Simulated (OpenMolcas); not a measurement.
## Run report: Ni³⁺, multiconfigurational calculation

- system: Ni³⁺, among 6 point charges of −2.2 e at 1.8 Å, octahedron (Oh), whose field is part of the energies.
- method: state-averaged CASSCF, active space 7 electrons in the shell 3d, basis ANO-RCC-VDZP, DKH2 scalar Hamiltonian, spin-orbit coupling by RASSI with atomic mean-field integrals (OpenMolcas)

Input file:
```
&GATEWAY
Coord
1

Ni 0.0 0.0 0.0
Basis=ANO-RCC-VDZP
Group=XYZ
NoMove
AngMom=0.0 0.0 0.0
AMFI
XField
3 Angstrom 0
1.800000 0.000000 0.000000 -2.200000
0.000000 1.800000 0.000000 -2.200000
0.000000 0.000000 1.800000 -2.200000
&SEWARD
&RASSCF
FileOrb=start.orb
Symmetry=1
Spin=4
nActEl=7 0 0
Inactive=3 6
Ras2=5 0
CIRoot=10 10 1
SDav=10
CIMx=300
Iter=120 100
PrWF=0.3
OrbListing=Nothing
MaxOrb=0
>>> COPY $Project.JobIph JOB001
&RASSCF
FileOrb=start.orb
Symmetry=1
Spin=2
nActEl=7 0 0
Inactive=3 6
Ras2=5 0
CIRoot=40 40 1
SDav=40
CIMx=300
Iter=120 100
PrWF=0.3
OrbListing=Nothing
MaxOrb=0
>>> COPY $Project.JobIph JOB002
&RASSI
NrOfJobIphs=2 10 40
1 2 3 4 5 6 7 8 9 10
1 2 3 4 5 6 7 8 9 10 11 12 13 14 15 16 17 18 19 20 21 22 23 24 25 26 27
28 29 30 31 32 33 34 35 36 37 38 39 40
IphNames
JOB001
JOB002
EJob
SpinOrbit
DIPRint=1.0
SOCoupling=1000.0
Subsets=2
Property=9
'ANGMOM' 1 'ANGMOM' 2 'ANGMOM' 3 'MLTPL  1' 1 'MLTPL  1' 2 'MLTPL  1' 3
'AMFI' 1 'AMFI' 2 'AMFI' 3
SOProperty=3
'ANGMOM' 1 'ANGMOM' 2 'ANGMOM' 3
```

The file start.orb holds starting orbitals from an earlier step. A driver script formed the levels outside the program, from RASSI's spin-orbit matrix and the active-space energies, averaged over the components of each term or state.

Launched with:
```bash
OMP_NUM_THREADS=1 MOLCAS_MEM=1689 MOLCAS_PROJECT=a pymolcas a.inp > a.log  # once for each step of the input, in one work folder
```

Log (extracts):
```
--- SEWARD ---
Basis set label: NI.ANO-RCC...5S4P2D1F.

      Electronic valence basis set:
      ------------------
      Associated Effective Charge  28.000000 au
      Associated Actual Charge     28.000000 au
      Nuclear Model: Point charge

      Shell  nPrim  nBasis  Cartesian Spherical Contaminant
         s      21       5        X
         p      15       4        X
         d      10       2                 X
         f       6       1                 X
                  Relativistic Douglas-Kroll-Hess integrals:
                    - DKH order of Hamiltonian: 2
                    - DKH order of Properties : 0
                  Atomic mean-field integrals
--- RASSCF ---
Wave function specifications:
      -----------------------------

      Number of closed shell electrons          18
      Number of electrons in active shells       7
      Max number of holes in RAS1 space          0
      Max nr of electrons in RAS3 space          0
      Number of inactive orbitals                9
      Number of active orbitals                  5
      Number of secondary orbitals              20
      Spin quantum number                      1.5
      State symmetry                             1
Orbital specifications:
      -----------------------

      Symmetry species                           1   2
                                                ag  au
      Frozen orbitals                            0   0
      Inactive orbitals                          3   6
      Active orbitals                            5   0
      RAS1 orbitals                              0   0
      RAS2 orbitals                              5   0
      RAS3 orbitals                              0   0
      Secondary orbitals                         7  13
      Deleted orbitals                           0   0
      Number of basis functions                 15  19
      Number of CSFs                            10
      Number of root(s) required                10
      Iter CI   SX   CI       RASSCF       Energy    max ROT     max BLB   max BLB  Level Ln srch  Step   QN
          iter iter root      energy       change     param      element    value   shift minimum  type update
 Nr of preliminary CI iterations:   1
      Total energies have been shifted. Add                -1000.00 au
        1   1    5    0  -528.19151237    0.00E+00  -1.59E-01*   8  15 1  6.73E-01*  0.21   0.00    SX    NO
        2   1    6    0  -528.51074411   -3.19E-01* -5.35E-02    6  12 2  3.92E-01*  0.71   0.00    SX    NO
        3   1    5    0  -528.56488695   -5.41E-02* -2.63E-02    4  10 2 -1.12E-01*  0.48   0.00    SX    NO
        4   1    5    0  -528.57230091   -7.41E-03* -1.25E-02    6  12 2  6.71E-02*  0.58   0.00    SX    NO
        5   1    5    0  -528.57429229   -1.99E-03* -3.89E-03    6  12 2 -3.05E-02*  0.53   0.68    QN   YES
        6   1    4    0  -528.57487671   -5.84E-04* -2.34E-04    6  13 1  9.27E-04*  0.54   1.01    QN   YES
        7   1    3    0  -528.57487737   -6.66E-07* -1.17E-04    6  13 1  2.70E-04*  0.54   1.50    LS   YES
        8   1    4    0  -528.57487746   -8.33E-08* -2.59E-05    7  14 1 -1.14E-04*  0.54   1.00    QN   YES
        9   1    3    0  -528.57487747   -1.17E-08*  2.92E-06    4  11 1 -1.00E-05   0.54   1.08    QN   YES
       10   1    2    0  -528.57487747   -1.38E-10  -3.17E-07    4  10 2 -2.98E-06   0.54   1.15    QN   YES
      Convergence after 10 iterations
       11   1    2    0  -528.57487747   -5.46E-12  -3.17E-07    6  12 2 -3.33E-07   0.54   1.15    QN   YES
      Natural orbitals and occupation numbers for root  1
      sym 1:   1.097577   1.000000   1.902423   1.902423   1.097577
      Natural orbitals and occupation numbers for root  2
      sym 1:   1.884745   1.115255   1.115255   1.884745   1.000000
      Natural orbitals and occupation numbers for root  3
      sym 1:   1.905022   1.905022   1.000000   1.094978   1.094978
::    RASSCF root number  1 Total energy:  -1528.62064199
::    RASSCF root number  2 Total energy:  -1528.62064199
::    RASSCF root number  3 Total energy:  -1528.62064199
::    RASSCF root number  4 Total energy:  -1528.59844161
::    RASSCF root number  5 Total energy:  -1528.59844161
::    RASSCF root number  6 Total energy:  -1528.59844161
::    RASSCF root number  7 Total energy:  -1528.57147283
::    RASSCF root number  8 Total energy:  -1528.50668369
::    RASSCF root number  9 Total energy:  -1528.50668369
::    RASSCF root number 10 Total energy:  -1528.50668369
--- RASSCF ---
Wave function specifications:
      -----------------------------

      Number of closed shell electrons          18
      Number of electrons in active shells       7
      Max number of holes in RAS1 space          0
      Max nr of electrons in RAS3 space          0
      Number of inactive orbitals                9
      Number of active orbitals                  5
      Number of secondary orbitals              20
      Spin quantum number                      0.5
      State symmetry                             1
Orbital specifications:
      -----------------------

      Symmetry species                           1   2
                                                ag  au
      Frozen orbitals                            0   0
      Inactive orbitals                          3   6
      Active orbitals                            5   0
      RAS1 orbitals                              0   0
      RAS2 orbitals                              5   0
      RAS3 orbitals                              0   0
      Secondary orbitals                         7  13
      Deleted orbitals                           0   0
      Number of basis functions                 15  19
      Number of CSFs                            40
      Number of root(s) required                40
      Iter CI   SX   CI       RASSCF       Energy    max ROT     max BLB   max BLB  Level Ln srch  Step   QN
          iter iter root      energy       change     param      element    value   shift minimum  type update
 Nr of preliminary CI iterations:   1
      Total energies have been shifted. Add                -1000.00 au
        1   1    3    0  -528.43580465    0.00E+00  -4.95E-03    4  11 1 -1.74E-02*  0.54   0.00    SX    NO
        2   1    5    0  -528.43613366   -3.29E-04*  1.39E-03    4  12 2 -1.34E-02*  0.52   0.00    SX    NO
        3   1    5    0  -528.43618237   -4.87E-05* -9.71E-04    4  12 2  3.53E-03*  0.53   0.00    SX    NO
        4   1    5    0  -528.43619274   -1.04E-05*  4.20E-04    4  12 2 -2.55E-03*  0.53   0.00    SX    NO
        5   1    4    0  -528.43619521   -2.48E-06*  1.52E-04    4  12 2  1.09E-03*  0.53   0.67    QN   YES
        6   1    3    0  -528.43619604   -8.29E-07* -3.48E-06    4  12 2 -2.77E-05   0.53   1.00    QN   YES
        7   1    3    0  -528.43619604   -7.27E-10   9.96E-07    4  12 2 -7.83E-06   0.53   1.33    QN   YES
      Convergence after  7 iterations
        8   1    3    0  -528.43619604   -5.16E-11   9.96E-07    8  15 1  6.38E-08   0.53   1.33    QN   YES
      Natural orbitals and occupation numbers for root  1
      sym 1:   1.916875   1.051604   1.864060   1.878000   0.289461
      Natural orbitals and occupation numbers for root  2
      sym 1:   1.855748   0.289461   1.908563   1.894624   1.051604
      Natural orbitals and occupation numbers for root  3
      sym 1:   1.183943   1.151803   1.848618   1.765997   1.049639
::    RASSCF root number  1 Total energy:  -1528.52903676
::    RASSCF root number  2 Total energy:  -1528.52903676
::    RASSCF root number  3 Total energy:  -1528.51507258
::    RASSCF root number  4 Total energy:  -1528.51507258
::    RASSCF root number  5 Total energy:  -1528.51507258
::    RASSCF root number  6 Total energy:  -1528.51402678
::    RASSCF root number  7 Total energy:  -1528.51402678
::    RASSCF root number  8 Total energy:  -1528.51402678
::    RASSCF root number  9 Total energy:  -1528.50334625
::    RASSCF root number 10 Total energy:  -1528.48485929
::    RASSCF root number 11 Total energy:  -1528.48485929
::    RASSCF root number 12 Total energy:  -1528.48485929
::    RASSCF root number 13 Total energy:  -1528.47707300
::    RASSCF root number 14 Total energy:  -1528.47707300
::    RASSCF root number 15 Total energy:  -1528.47707300
::    RASSCF root number 16 Total energy:  -1528.47606919
::    RASSCF root number 17 Total energy:  -1528.47606919
::    RASSCF root number 18 Total energy:  -1528.47606919
::    RASSCF root number 19 Total energy:  -1528.46864988
::    RASSCF root number 20 Total energy:  -1528.46864988
::    RASSCF root number 21 Total energy:  -1528.45668827
::    RASSCF root number 22 Total energy:  -1528.45668827
::    RASSCF root number 23 Total energy:  -1528.45584841
::    RASSCF root number 24 Total energy:  -1528.45584841
::    RASSCF root number 25 Total energy:  -1528.45584841
::    RASSCF root number 26 Total energy:  -1528.45446828
::    RASSCF root number 27 Total energy:  -1528.45446828
::    RASSCF root number 28 Total energy:  -1528.45446828
::    RASSCF root number 29 Total energy:  -1528.37996106
::    RASSCF root number 30 Total energy:  -1528.37996106
--- RASSI ---
SPIN-FREE ENERGIES:
  (Shifted by EMIN (a.u.) =      -1528.6206419905)

 SF State       Relative EMIN(au)   Rel lowest level(eV)    D:o, cm**(-1)      L_eff

     1             0.0000000000        0.0000000000              0.0000         3.0
     2             0.0000000000        0.0000000000              0.0000         3.0
     3             0.0000000000        0.0000000000              0.0000         3.0
     4             0.0222003850        0.6041032502           4872.4213         3.0
     5             0.0222003850        0.6041032502           4872.4213         3.0
     6             0.0222003850        0.6041032502           4872.4213         3.0
     7             0.0491691607        1.3379610226          10791.3834         3.0
    11             0.0916052259        2.4927051832          20105.0232         4.0
    12             0.0916052259        2.4927051832          20105.0232         4.0
    13             0.1055694084        2.8726899470          23169.8070         4.2
    14             0.1055694084        2.8726899470          23169.8070         4.2
    15             0.1055694084        2.8726899470          23169.8070         4.2
    16             0.1066152132        2.9011477473          23399.3346         3.9
    17             0.1066152132        2.9011477473          23399.3346         3.9
    18             0.1066152132        2.9011477473          23399.3346         3.9
    10             0.1139583007        3.1009633371          25010.9560         1.0
     8             0.1139583007        3.1009633371          25010.9560         1.0
     9             0.1139583007        3.1009633371          25010.9560         1.0
    19             0.1172957394        3.1917796701          25743.4392         4.0
    20             0.1357826977        3.6948354328          29800.8575         2.8
    21             0.1357826977        3.6948354328          29800.8575         2.8
    22             0.1357826977        3.6948354328          29800.8575         2.8
    23             0.1435689955        3.9067113890          31509.7524         4.8
    24             0.1435689955        3.9067113890          31509.7524         4.8
    25             0.1435689955        3.9067113890          31509.7524         4.8
    26             0.1445728006        3.9340263189          31730.0621         4.5
    27             0.1445728006        3.9340263189          31730.0621         4.5
    28             0.1445728006        3.9340263189          31730.0621         4.5
    29             0.1519921098        4.1359160069          33358.4123         4.6
    30             0.1519921098        4.1359160069          33358.4123         4.6
    31             0.1639537220        4.4614080571          35983.6827         2.7
    32             0.1639537220        4.4614080571          35983.6827         2.7
    33             0.1647935806        4.4842617718          36168.0103         4.2
    34             0.1647935806        4.4842617718          36168.0103         4.2
    35             0.1647935806        4.4842617718          36168.0103         4.2
    36             0.1661737063        4.5218169070          36470.9129         2.9
    37             0.1661737063        4.5218169070          36470.9129         2.9
    38             0.1661737063        4.5218169070          36470.9129         2.9
    39             0.2406809295        6.5492617346          52823.3583         3.0
    40             0.2406809295        6.5492617346          52823.3583         3.0
Eigenvalues of complex Hamiltonian:
   -----------------------------------
  (Shifted by EMIN (a.u.) =      -1528.6206419905)

 SO State       Relative EMIN(au)   Rel lowest level(eV)    D:o, cm**(-1)     J-value

     1            -0.0047060998        0.0000000000              0.0000         3.5
     2            -0.0047060998        0.0000000000              0.0000         3.5
     3            -0.0024913633        0.0602660485            486.0785         2.7
     4            -0.0024913633        0.0602660485            486.0785         3.3
     5            -0.0024913633        0.0602660485            486.0785         3.5
     6            -0.0024913633        0.0602660485            486.0785         3.3
     7             0.0012164803        0.1611616135           1299.8561         2.8
     8             0.0012164803        0.1611616135           1299.8561         2.8
     9             0.0012164803        0.1611616135           1299.8561         2.6
    10             0.0012164803        0.1611616135           1299.8561         2.6
    11             0.0022851116        0.1902405515           1534.3935         2.4
    12             0.0022851116        0.1902405515           1534.3935         2.4
    13             0.0213592003        0.7092729483           5720.6721         2.9
    14             0.0213592003        0.7092729483           5720.6721         2.9
    15             0.0218761744        0.7233405282           5834.1348         2.6
    16             0.0218761744        0.7233405282           5834.1348         2.9
    17             0.0218761744        0.7233405282           5834.1348         2.8
    18             0.0218761744        0.7233405282           5834.1348         2.8
    19             0.0224580445        0.7391740219           5961.8406         2.6
    20             0.0224580445        0.7391740219           5961.8406         2.6
    21             0.0224580445        0.7391740219           5961.8406         2.5
    22             0.0224580445        0.7391740219           5961.8406         2.5
    23             0.0236607709        0.7719018740           6225.8085         2.4
    24             0.0236607709        0.7719018740           6225.8085         2.4
    25             0.0496623342        1.4794404561          11932.4920         2.4
    26             0.0496623342        1.4794404561          11932.4920         2.5
    27             0.0496623342        1.4794404561          11932.4920         2.5
    28             0.0496623342        1.4794404561          11932.4920         2.4
    29             0.0908729462        2.6008383377          20977.1759         3.6
    30             0.0908729462        2.6008383377          20977.1759         3.6
    31             0.0908729462        2.6008383377          20977.1759         3.0
    32             0.0908729462        2.6008383377          20977.1759         3.0
    33             0.1029583224        2.9296981756          23629.6094         4.1
    34             0.1029583224        2.9296981756          23629.6094         4.1
    35             0.1029583224        2.9296981757          23629.6094         3.0
    36             0.1029583224        2.9296981757          23629.6094         3.0
    37             0.1070159476        3.0401117836          24520.1552         3.5
    38             0.1070159476        3.0401117836          24520.1552         3.5
    39             0.1072757687        3.0471818760          24577.1793         2.8
    40             0.1072757687        3.0471818760          24577.1793         2.8
    41             0.1072757687        3.0471818761          24577.1793         3.3
Weights of the five most important spin-orbit-free states for each spin-orbit state.

 SO State  Total energy (au)           Spin-free states, spin, and weights
 -------------------------------------------------------------------------------------------------------
    1        -0.004706       1 1.5  0.3306    3 1.5  0.3306    2 1.5  0.3306    6 1.5  0.0020    4 1.5  0.0020
    2        -0.004706       1 1.5  0.3306    3 1.5  0.3306    2 1.5  0.3306    6 1.5  0.0020    4 1.5  0.0020
    3        -0.002491       3 1.5  0.4919    2 1.5  0.3519    1 1.5  0.1298    4 1.5  0.0096    5 1.5  0.0084
    4        -0.002491       3 1.5  0.5160    1 1.5  0.2746    2 1.5  0.1830    4 1.5  0.0089    6 1.5  0.0085
    5        -0.002491       1 1.5  0.4363    2 1.5  0.4005    3 1.5  0.1368    6 1.5  0.0093    5 1.5  0.0087
    6        -0.002491       1 1.5  0.4575    2 1.5  0.3628    3 1.5  0.1534    5 1.5  0.0085    6 1.5  0.0082
    7         0.001216       3 1.5  0.4666    2 1.5  0.3222    1 1.5  0.1605    6 1.5  0.0245    5 1.5  0.0155
    8         0.001216       3 1.5  0.4570    2 1.5  0.3394    1 1.5  0.1529    6 1.5  0.0248    5 1.5  0.0147
    9         0.001216       1 1.5  0.4725    2 1.5  0.3104    3 1.5  0.1664    4 1.5  0.0240    5 1.5  0.0164
   10         0.001216       1 1.5  0.4798    2 1.5  0.2937    3 1.5  0.1758    4 1.5  0.0235    5 1.5  0.0172
   11         0.002285       1 1.5  0.3303    2 1.5  0.3303    3 1.5  0.3303    6 1.5  0.0027    5 1.5  0.0027
   12         0.002285       1 1.5  0.3303    2 1.5  0.3303    3 1.5  0.3303    6 1.5  0.0027    5 1.5  0.0027
```

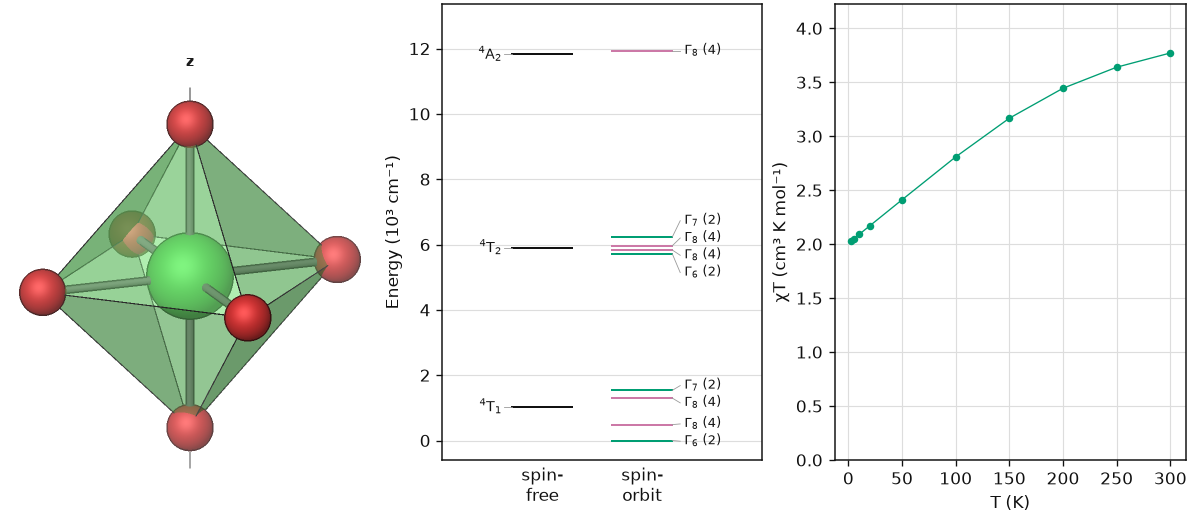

Figure 1. Ni³⁺ (3d⁷) among 6 point charges of −2.2 e at 1.8 Å, arranged as: octahedron (Oh), with its levels and susceptibility. Labels give the representation in O, Td, D4 or D3 as the site allows (double group for half-integer spin) where it could be assigned and, in brackets, the degeneracy; spin-free states, where drawn, share the zero of the spin-orbit levels. Powder susceptibility by Van Vleck's formula. The ground level is Γ₆, a Kramers doublet, 100 % from states of spin multiplicity 4. Its principal g values are 4.63, 4.63 and 4.63, isotropic. The next level lies at 486 cm⁻¹ (Γ₈). The lowest spin-free state is ⁴T₁, from the free-ion F term; of the same spin there follow at 4,870 cm⁻¹ (⁴T₂) and 10,800 cm⁻¹ (⁴A₂) above it. χT is 2.03 cm³ K mol⁻¹ at 2 K and 3.77 at 300 K, an effective moment of 5.49 μB.

Key numbers:

- outcome: converged
- energy of the lowest spin-free term: −1528.62064 hartree
- energy of the lowest spin-orbit level: −1528.62535 hartree
- largest spread among components of a term: 0.0 cm⁻¹
- hardware: 1 thread of Arm Neoverse V1, 24 GiB of memory available, shared host
- wall time: 12 s

Notes:

Without dynamic correlation the splittings between terms come out too large, often by 20 to 50 %. To bear in mind: point charges lack covalency, field too small at true ligand charges; small active space favours high spin, ground spin may be wrong.
